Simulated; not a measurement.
# CaC₂: a line through an energy map

How does the energy of CaC₂ (I4/mmm, No. 139; 3 atoms in the cell) vary with equal normal strain along x and y, at engineering shear strain xy = 0 %?

Method: DFT r2SCAN, scalar-relativistic, plane waves, PAW.

## Step 1: The starting structure

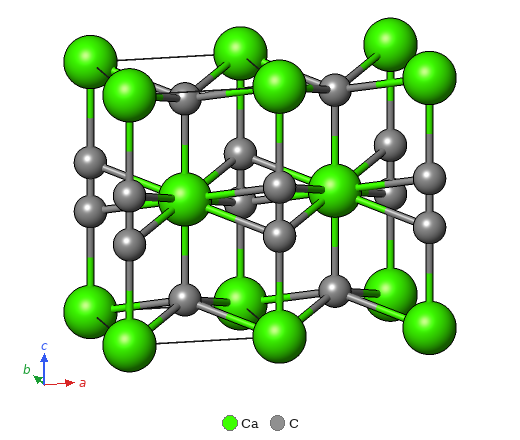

Start, viewed slightly off an axis; calcium green, carbon grey. 2×1×1 cells are drawn. Atoms on the faces are drawn again on the opposite ones. The cell drawn here is the conventional one.

Coordinates:

```cif
data_structure
_symmetry_space_group_name_H-M 'I4/mmm'
_symmetry_Int_Tables_number 139
_cell_length_a 3.8668
_cell_length_b 3.8668
_cell_length_c 6.3925
_cell_angle_alpha 90.000
_cell_angle_beta 90.000
_cell_angle_gamma 90.000
_cell_volume 95.58
loop_
_atom_site_label
_atom_site_type_symbol
_atom_site_symmetry_multiplicity
_atom_site_Wyckoff_symbol
_atom_site_fract_x
_atom_site_fract_y
_atom_site_fract_z
_atom_site_occupancy
Ca1 Ca 2 a 0.00000 0.00000 0.00000 1
C1 C 4 e 0.50000 0.50000 0.09791 1
```

It goes back to an entry of the Materials Project, which need not be the stable form.

It is the result of an earlier relaxation at this level (volume 15.93 Å³/atom; gap on the mesh: 1.66 eV).

## Step 2: The scan

The energy is mapped over two homogeneous strains (x along [1 0 0], y along [0 1 0], z along [0 0 1] of the conventional cell).

The axes are (1) engineering shear strain xy: 7 values from −30 to 30 %; (2) equal normal strain along x and y: 7 values from −15 to 15 %.

Nothing else is relaxed (fractional coordinates fixed). Energies count from the relaxed crystal. Points are written as (first, second).

## Step 3: Grid point (0 %, −15 %)

input.yaml

```yaml
crystal:
  lattice:
    - [-1.6433849844, 1.6433849844, 3.1962387411]
    - [1.6433849844, -1.6433849844, 3.1962387411]
    - [1.6433849844, 1.6433849844, -3.1962387411]
  atoms:
    - { symbol: Ca, position: [0.0, 0.0, 0.0] }
    - { symbol: C, position: [0.5979128859, 0.5979128859, 0.0] }
    - { symbol: C, position: [0.4020871141, 0.4020871141, 0.0] }
basis:
  ecutwfc: 520.0
kpoints:
  mp_grid: { grid: [10, 10, 10] }
hamiltonian:
  xc: r2scan
scf:
  occupations: { method: gaussian, width: 0.05 }
output:
  forces: true
  stress: true
  eigenvalues: true
```

Started as:

```bash
dft run input.yaml --threads 1 --pin off --max-ram 2048MiB --backend cpu --events-out ev --progress --plain --runs-dir out
```

Log (excerpt; [...] marks lines left out):

```text
Warning: RAYON_NUM_THREADS=1 ignored (pool sized by the plan → 1); use --threads N
[...]
Pseudopotentials: kind: paw
Pseudopotential: Ca, paw, valence charge 10, recommended cutoff 500 eV (meta_gga), Ca.paw
Pseudopotential: C, paw, valence charge 4, recommended cutoff 500 eV (meta_gga), C.paw
Functional definition: r2SCAN
[...]
Crystal: 3 atoms, lattice volume = 34.529 Å³
Basis set: ecut = 520 eV, 951 PW (Γ), exchange–correlation on 120×120×120 points (64 copies of the dense FFT grid, shifted against one another)
Bands: 13, of which v1, the nominal top of the filled ones, is band 9 counted from 1 (8 counted from 0)
Symmetry: 16 space group operations
Space group: I4/mmm (ITA 139), of the structure as read, at distance tolerance 3.3e-5 Å
k-points: 102 of 1000
[...]
SCF iter   1: F=—  HF=-2323.790543 eV  |F-HF|=—  |Δ(HF+E_count)|=         —  Δρ=1.00e-2  dr2=2.25e-2  dr2_τ=4.15e-1  ethr=1.77e-3  ⟨swp⟩=7.0  Hψ=9523  notcnv=0
[...]
SCF iter   6: F=-2323.850722 eV  HF=-2323.850722 eV  |F-HF|=6.77e-9  |Δ(HF+E_count)|=   2.67e-7  Δρ=9.74e-6  dr2=9.50e-9  dr2_τ=3.07e-9  ethr=5.56e-10  ⟨swp⟩=6.0  Hψ=6754  notcnv=0
[...]
SCF converged after 6 iterations
Free energy (F): -2323.850722 eV
[...]
E sigma→0 (E₀):  -2323.850555 eV
Entropy (-TS):   -0.000334 eV (-0.111 meV/atom)
Fermi energy:    8.792162 eV
[...]
--- Forces (eV/Å), atoms counted from 1 ---
  atom   1  Ca    -0.00000000     0.00000000    -0.00000000
  atom   2  C      0.00000000     0.00000000    -0.50449634
  atom   3  C      0.00000000    -0.00000000     0.50449634
[...]
--- Stress (GPa, compression-positive) ---
       53.604392       0.000000       0.000000
        0.000000      53.604392       0.000000
        0.000000      -0.000000       3.989031
  P = ⅓ Tr σ = 37.0659 GPa (370.659 kbar)
--- Band table (eV; the first three rows and the last of 102) ---
  k-point 0: bands = ["-31.1789", "-11.3127", "-11.3127", "-11.2336", "-6.4913", "4.4562", "5.6873", "7.5229", "7.5229", "11.6844", "11.6844", "12.5154", "16.0379"]
[...]
```

Wall time 7.5 s (1 thread of Arm Neoverse V1, shared host); peak memory 0.44 GiB.

On the map this point reads 526 meV/atom.

## Step 4: The run at (0 %, −10 %)

input.yaml, as its differences from that of step 3:

```diff
@@ -2,5 +2,5 @@
   lattice:
-    - [-1.6433849844, 1.6433849844, 3.1962387411]
-    - [1.6433849844, -1.6433849844, 3.1962387411]
-    - [1.6433849844, 1.6433849844, -3.1962387411]
+    - [-1.7400546894, 1.7400546894, 3.1962387411]
+    - [1.7400546894, -1.7400546894, 3.1962387411]
+    - [1.7400546894, 1.7400546894, -3.1962387411]
   atoms:
@@ -21 +21,5 @@
   eigenvalues: true
+  write_density: true
+  write_potential: true
+  elf: true
+  volumetric_format: npy
```

Started as:

```bash
dft run input.yaml --threads 1 --pin off --max-ram 2048MiB --backend cpu --events-out ev --progress --plain --runs-dir out
```

Log (excerpt; [...] marks lines left out):

```text
Warning: RAYON_NUM_THREADS=1 ignored (pool sized by the plan → 1); use --threads N
[...]
[... 4 set-up lines as earlier in the session ...]
[...]
Crystal: 3 atoms, lattice volume = 38.710 Å³
Basis set: ecut = 520 eV, 1071 PW (Γ), exchange–correlation on 128×128×128 points (64 copies of the dense FFT grid, shifted against one another)
Bands: 13, of which v1, the nominal top of the filled ones, is band 9 counted from 1 (8 counted from 0)
[... 1 set-up line as earlier in the session ...]
Space group: I4/mmm (ITA 139), of the structure as read, at distance tolerance 3.4e-5 Å
k-points: 102 of 1000
[...]
SCF iter   1: F=—  HF=-2324.808476 eV  |F-HF|=—  |Δ(HF+E_count)|=         —  Δρ=8.09e-3  dr2=1.58e-2  dr2_τ=3.78e-1  ethr=1.77e-3  ⟨swp⟩=6.7  Hψ=9120  notcnv=0
[...]
SCF iter   6: F=-2324.851249 eV  HF=-2324.851249 eV  |F-HF|=1.15e-9  |Δ(HF+E_count)|=   2.18e-7  Δρ=4.92e-6  dr2=4.90e-9  dr2_τ=1.08e-9  ethr=5.56e-10  ⟨swp⟩=9.8  Hψ=9434  notcnv=0
[...]
SCF converged after 6 iterations
Free energy (F): -2324.851249 eV
[...]
E sigma→0 (E₀):  -2324.851249 eV
Fermi energy:    7.486137 eV
[...]
--- Forces (eV/Å), atoms counted from 1 ---
  atom   1  Ca    -0.00000000     0.00000000    -0.00000000
  atom   2  C     -0.00000000    -0.00000000    -0.41124796
  atom   3  C      0.00000000     0.00000000     0.41124796
[...]
--- Stress (GPa, compression-positive) ---
       25.637543      -0.000000       0.000000
        0.000000      25.637543      -0.000000
        0.000000      -0.000000       2.397487
  P = ⅓ Tr σ = 17.8909 GPa (178.909 kbar)
--- Band table (eV; the first three rows and the last of 102) ---
  k-point 0: bands = ["-32.8955", "-13.0342", "-13.0342", "-12.9397", "-7.4434", "3.5651", "4.3642", "6.0202", "6.0202", "10.4089", "10.4089", "11.4532", "14.0693"]
[...]
```

Run time: 9.7 s. Hardware: 1 thread of Arm Neoverse V1, shared host; peak memory 0.47 GiB.

Axes a, b and c in the maps are those of this run's conventional cell (a, b, c = 3.480, 3.480, 6.392 Å).

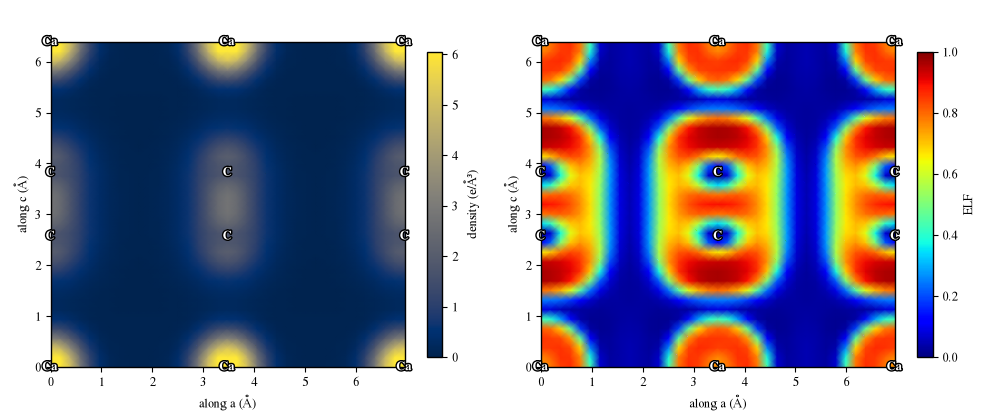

Density (left) and ELF (right) in a lattice plane of the grid's cell (edges 3.48 and 6.39 Å, at 0.000 of the third edge), which holds Ca and C. Only atoms in the plane are labelled; the density scale stops at 6.05 e/Å³. Both are smooth fields of the valence electrons: close to the nuclei they are not physical.

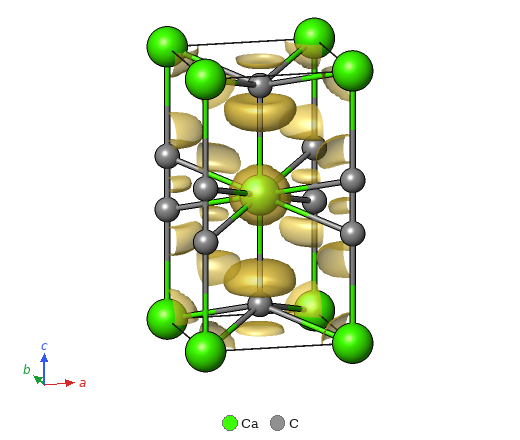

Surface of ELF = 0.83, drawn in one cell.

The highest ELF values outside the cores: 0.96 on the C–Ca line, 0.9 Å from C; 0.89 on the C–C line, 0.6 Å from C.

That is 192 meV/atom from the zero.

## Step 5: Grid point (0 %, −5 %)

input.yaml

```yaml
crystal:
  lattice:
    - [-1.8367243943, 1.8367243943, 3.1962387411]
    - [1.8367243943, -1.8367243943, 3.1962387411]
    - [1.8367243943, 1.8367243943, -3.1962387411]
  atoms:
    - { symbol: Ca, position: [0.0, 0.0, 0.0] }
    - { symbol: C, position: [0.5979128859, 0.5979128859, 0.0] }
    - { symbol: C, position: [0.4020871141, 0.4020871141, 0.0] }
basis:
  ecutwfc: 520.0
kpoints:
  mp_grid: { grid: [10, 10, 10] }
hamiltonian:
  xc: r2scan
scf:
  occupations: { method: gaussian, width: 0.05 }
output:
  forces: true
  stress: true
  eigenvalues: true
```

Started as:

```bash
dft run input.yaml --threads 1 --pin off --max-ram 2048MiB --backend cpu --events-out ev --progress --plain --runs-dir out
```

Log (excerpt; [...] marks lines left out):

```text
[...]
SCF converged after 6 iterations
Free energy (F): -2325.309151 eV
[...]
E sigma→0 (E₀):  -2325.309151 eV
Fermi energy:    6.429967 eV
[...]
--- Forces (eV/Å), atoms counted from 1 ---
  atom   1  Ca     0.00000000     0.00000000    -0.00000000
  atom   2  C     -0.00000000    -0.00000000    -0.20395755
  atom   3  C      0.00000000     0.00000000     0.20395755
[...]
--- Stress (GPa, compression-positive) ---
        9.223509      -0.000000       0.000000
       -0.000000       9.223509       0.000000
        0.000000      -0.000000       1.176569
  P = ⅓ Tr σ = 6.5412 GPa (65.412 kbar)
--- Band table (eV; the first three rows and the last of 102) ---
  k-point 0: bands = ["-34.4206", "-14.5565", "-14.5565", "-14.4463", "-8.2436", "2.7488", "3.2056", "4.8019", "4.8019", "9.3061", "9.3061", "10.5046", "12.1990"]
[...]
```

Run time: 8.2 s. Hardware: 1 thread of Arm Neoverse V1, shared host; peak memory 0.49 GiB.

That is 40 meV/atom from the zero.

## Step 6: Changed: occupations.width 0.001

input.yaml, as its differences from that of step 5:

```diff
@@ -16,6 +16,6 @@
 scf:
-  occupations: { method: gaussian, width: 0.05 }
+  occupations: { method: gaussian, width: 0.001 }
 output:
   forces: true
+  eigenvalues: true
   stress: true
-  eigenvalues: true
```

Started as:

```bash
dft run input.yaml --threads 1 --pin off --max-ram 2048MiB --backend cpu --events-out ev --progress --plain --runs-dir out
```

Log (excerpt; [...] marks lines left out):

```text
Warning: RAYON_NUM_THREADS=1 ignored (pool sized by the plan → 1); use --threads N
[...]
[... 4 set-up lines as earlier in the session ...]
[...]
Crystal: 3 atoms, lattice volume = 43.131 Å³
Basis set: ecut = 520 eV, 1175 PW (Γ), exchange–correlation on 128×128×128 points (64 copies of the dense FFT grid, shifted against one another)
Bands: 13, of which v1, the nominal top of the filled ones, is band 9 counted from 1 (8 counted from 0)
[... 1 set-up line as earlier in the session ...]
Space group: I4/mmm (ITA 139), of the structure as read, at distance tolerance 3.5e-5 Å
k-points: 102 of 1000
[...]
SCF iter   1: F=—  HF=-2325.277984 eV  |F-HF|=—  |Δ(HF+E_count)|=         —  Δρ=6.83e-3  dr2=1.21e-2  dr2_τ=3.49e-1  ethr=1.77e-3  ⟨swp⟩=6.7  Hψ=9010  notcnv=0
[...]
SCF iter   6: F=-2325.309151 eV  HF=-2325.309151 eV  |F-HF|=4.46e-9  |Δ(HF+E_count)|=   2.09e-7  Δρ=5.00e-6  dr2=7.98e-9  dr2_τ=1.28e-9  ethr=5.56e-10  ⟨swp⟩=5.9  Hψ=6258  notcnv=0
[...]
SCF converged after 6 iterations
Free energy (F): -2325.309151 eV
[...]
E sigma→0 (E₀):  -2325.309151 eV
Fermi energy:    6.430765 eV
[...]
--- Forces (eV/Å), atoms counted from 1 ---
  atom   1  Ca     0.00000000     0.00000000     0.00000000
  atom   2  C     -0.00000000    -0.00000000    -0.20393247
  atom   3  C      0.00000000     0.00000000     0.20393247
[...]
--- Stress (GPa, compression-positive) ---
        9.223504      -0.000000       0.000000
       -0.000000       9.223504      -0.000000
        0.000000       0.000000       1.176658
  P = ⅓ Tr σ = 6.5412 GPa (65.412 kbar)
--- Band table (eV; the first three rows and the last of 102) ---
  k-point 0: bands = ["-34.4206", "-14.5565", "-14.5565", "-14.4463", "-8.2436", "2.7488", "3.2056", "4.8019", "4.8019", "9.3061", "9.3061", "10.5046", "12.1990"]
[...]
```

It took 8.4 s on 1 thread of Arm Neoverse V1, shared host; peak memory 0.49 GiB.

| run | ending | energy change | pressure (GPa) | gap (eV) | force (eV/Å) | cycles | time |
| --- | --- | --- | --- | --- | --- | --- | --- |
| step 5 | converged | 0 | 6.5 | 1.09 | 0.20 | 6 | 8.2 s |
| variant | converged | 0.0 meV/atom (σ→0) | 6.5 | 1.09 | 0.20 | 6 | 8.4 s |

The changed input (smearing) leaves the energy the same to the digits printed.

## Step 7: Point (0 %, 5 %)

input.yaml, as its differences from that of step 5:

```diff
@@ -2,5 +2,5 @@
   lattice:
-    - [-1.8367243943, 1.8367243943, 3.1962387411]
-    - [1.8367243943, -1.8367243943, 3.1962387411]
-    - [1.8367243943, 1.8367243943, -3.1962387411]
+    - [-2.0300638043, 2.0300638043, 3.1962387411]
+    - [2.0300638043, -2.0300638043, 3.1962387411]
+    - [2.0300638043, 2.0300638043, -3.1962387411]
   atoms:
```

Started as:

```bash
dft run input.yaml --threads 1 --pin off --max-ram 2048MiB --backend cpu --events-out ev --progress --plain --runs-dir out
```

Log (excerpt; [...] marks lines left out):

```text
[...]
SCF converged after 6 iterations
Free energy (F): -2325.343656 eV
[...]
E sigma→0 (E₀):  -2325.343656 eV
Fermi energy:    4.734642 eV
[...]
--- Forces (eV/Å), atoms counted from 1 ---
  atom   1  Ca    -0.00000000     0.00000000     0.00000000
  atom   2  C      0.00000000    -0.00000000     0.19103481
  atom   3  C      0.00000000     0.00000000    -0.19103481
[...]
--- Stress (GPa, compression-positive) ---
       -4.963984       0.000000       0.000000
        0.000000      -4.963984       0.000000
        0.000000      -0.000000      -1.097614
  P = ⅓ Tr σ = -3.6752 GPa (-36.752 kbar)
--- Band table (eV; the first three rows and the last of 102) ---
  k-point 0: bands = ["-36.9717", "-17.1047", "-17.1047", "-16.9483", "-9.5240", "1.2896", "1.3603", "2.9754", "2.9754", "7.5137", "7.5137", "8.8681", "9.1463"]
[...]
```

Run time: 12 s. Hardware: 1 thread of Arm Neoverse V1, shared host; peak memory 0.5 GiB.

On the map this point reads 28 meV/atom.

## Step 8: Grid point (0 %, 10 %)

input.yaml, as its differences from that of step 7:

```diff
@@ -2,5 +2,5 @@
   lattice:
-    - [-2.0300638043, 2.0300638043, 3.1962387411]
-    - [2.0300638043, -2.0300638043, 3.1962387411]
-    - [2.0300638043, 2.0300638043, -3.1962387411]
+    - [-2.1267335092, 2.1267335092, 3.1962387411]
+    - [2.1267335092, -2.1267335092, 3.1962387411]
+    - [2.1267335092, 2.1267335092, -3.1962387411]
   atoms:
```

Started as:

```bash
dft run input.yaml --threads 1 --pin off --max-ram 2048MiB --backend cpu --events-out ev --progress --plain --runs-dir out
```

Log (excerpt; [...] marks lines left out):

```text
[...]
SCF converged after 6 iterations
Free energy (F): -2325.140614 eV
[...]
E sigma→0 (E₀):  -2325.140614 eV
Fermi energy:    4.053684 eV
[...]
--- Forces (eV/Å), atoms counted from 1 ---
  atom   1  Ca     0.00000000     0.00000000     0.00000000
  atom   2  C     -0.00000000     0.00000000     0.35510811
  atom   3  C      0.00000000    -0.00000000    -0.35510811
[...]
--- Stress (GPa, compression-positive) ---
       -7.359712       0.000000       0.000000
        0.000000      -7.359712       0.000000
       -0.000000      -0.000000      -2.150133
  P = ⅓ Tr σ = -5.6232 GPa (-56.232 kbar)
--- Band table (eV; the first three rows and the last of 102) ---
  k-point 0: bands = ["-38.0328", "-18.1684", "-18.1684", "-17.9829", "-10.0501", "0.4957", "0.7789", "2.2773", "2.2773", "6.7790", "6.7790", "7.9160", "8.1541"]
[...]
```

It took 13 s on 1 thread of Arm Neoverse V1, shared host; peak memory 0.57 GiB.

Energy on the map's scale: 96 meV/atom.

## Step 9: Point (0 %, 15 %)

input.yaml, as its differences from that of step 8:

```diff
@@ -2,5 +2,5 @@
   lattice:
-    - [-2.1267335092, 2.1267335092, 3.1962387411]
-    - [2.1267335092, -2.1267335092, 3.1962387411]
-    - [2.1267335092, 2.1267335092, -3.1962387411]
+    - [-2.2234032142, 2.2234032142, 3.1962387411]
+    - [2.2234032142, -2.2234032142, 3.1962387411]
+    - [2.2234032142, 2.2234032142, -3.1962387411]
   atoms:
```

Started as:

```bash
dft run input.yaml --threads 1 --pin off --max-ram 2048MiB --backend cpu --events-out ev --progress --plain --runs-dir out
```

Log (excerpt; [...] marks lines left out):

```text
Warning: RAYON_NUM_THREADS=1 ignored (pool sized by the plan → 1); use --threads N
[...]
[... 4 set-up lines as earlier in the session ...]
[...]
Crystal: 3 atoms, lattice volume = 63.203 Å³
Basis set: ecut = 520 eV, 1711 PW (Γ), exchange–correlation on 144×144×144 points (64 copies of the dense FFT grid, shifted against one another)
Bands: 13, of which v1, the nominal top of the filled ones, is band 9 counted from 1 (8 counted from 0)
[... 1 set-up line as earlier in the session ...]
Space group: I4/mmm (ITA 139), of the structure as read, at distance tolerance 4.0e-5 Å
k-points: 102 of 1000
[...]
SCF iter   1: F=—  HF=-2324.861514 eV  |F-HF|=—  |Δ(HF+E_count)|=         —  Δρ=5.72e-3  dr2=1.47e-2  dr2_τ=2.95e-1  ethr=1.77e-3  ⟨swp⟩=6.3  Hψ=8799  notcnv=0
[...]
SCF iter   6: F=-2324.875391 eV  HF=-2324.875391 eV  |F-HF|=8.77e-9  |Δ(HF+E_count)|=   4.32e-7  Δρ=6.09e-6  dr2=1.46e-8  dr2_τ=2.12e-9  ethr=5.56e-10  ⟨swp⟩=6.1  Hψ=6753  notcnv=0
[...]
SCF converged after 6 iterations
Free energy (F): -2324.875391 eV
[...]
E sigma→0 (E₀):  -2324.875391 eV
Fermi energy:    3.465566 eV
[...]
--- Forces (eV/Å), atoms counted from 1 ---
  atom   1  Ca    -0.00000000     0.00000000    -0.00000000
  atom   2  C     -0.00000000     0.00000000     0.49293927
  atom   3  C      0.00000000     0.00000000    -0.49293927
[...]
--- Stress (GPa, compression-positive) ---
       -8.254426       0.000000       0.000000
        0.000000      -8.254426       0.000000
       -0.000000       0.000000      -3.116291
  P = ⅓ Tr σ = -6.5417 GPa (-65.417 kbar)
--- Band table (eV; the first three rows and the last of 102) ---
  k-point 0: bands = ["-38.9728", "-19.1131", "-19.1131", "-18.8966", "-10.5177", "-0.2060", "0.2645", "1.6823", "1.6823", "6.1294", "6.1294", "6.8510", "7.4971"]
[...]
```

It took 13 s on 1 thread of Arm Neoverse V1, shared host; peak memory 0.58 GiB.

Energy on the map's scale: 184 meV/atom.

## Step 10: Results

| equal normal strain along x and y (%) | step | energy (meV/atom) | slope (meV/atom per %) | pressure (GPa) | band gap on the k-mesh (eV) | largest force on an atom (eV/Å) |
| --- | --- | --- | --- | --- | --- | --- |
| −15 | 3 | 526 | −91 | 37.1 | 0.00 | 0.50 |
| −10 | 4 | 192 | −46 | 17.9 | 0.41 | 0.41 |
| −5 | 5 | 40 | −17 | 6.5 | 1.09 | 0.20 |
| 0 | – | 0 | 0 | 0.0 | 1.66 | 0.00 |
| 5 | 7 | 28 | 10 | −3.7 | 2.12 | 0.19 |
| 10 | 8 | 96 | 16 | −5.6 | 2.49 | 0.35 |
| 15 | 9 | 184 | 19 | −6.5 | 2.79 | 0.49 |

Energies count from the relaxed crystal. Rows without a step come from runs not printed here or follow by symmetry. Slopes come from the forces (and the stress, where the cell changes), not from differences of energies.

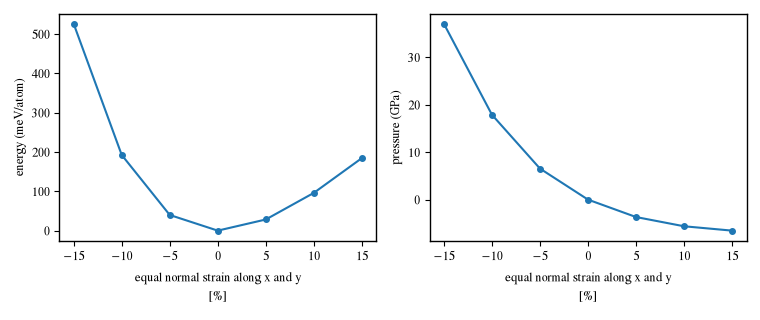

Energy and pressure along the line.

| run | outcome |
| --- | --- |
| step 6, run with occupations.width 0.001 (against step 5) | 0.0 meV/atom |

Along the line the energy is lowest at 0 %, 0 meV/atom from the zero. Energies and slopes round the minimum, fitted together, put the minimum at 0.0 %, with a curvature of about 2.7 meV/atom per %². Divided by the reference volume, that is a stiffness of about 270 GPa for this pattern of strain, with the ions clamped. The well is lopsided: two grid steps out, the energy rises by 192 meV/atom towards smaller values and 96 meV/atom towards larger ones. The highest point computed, at −15 %, lies 526 meV/atom above the lowest. The gap on the mesh reads zero on part of the line; semilocal functionals close small gaps early. This is one cut through a surface in two coordinates; it holds the lowest point sampled, which need not be a minimum. A rigid map gives upper bounds: relaxing the other coordinates can only lower a point. The gap on the mesh closes on part of the grid.
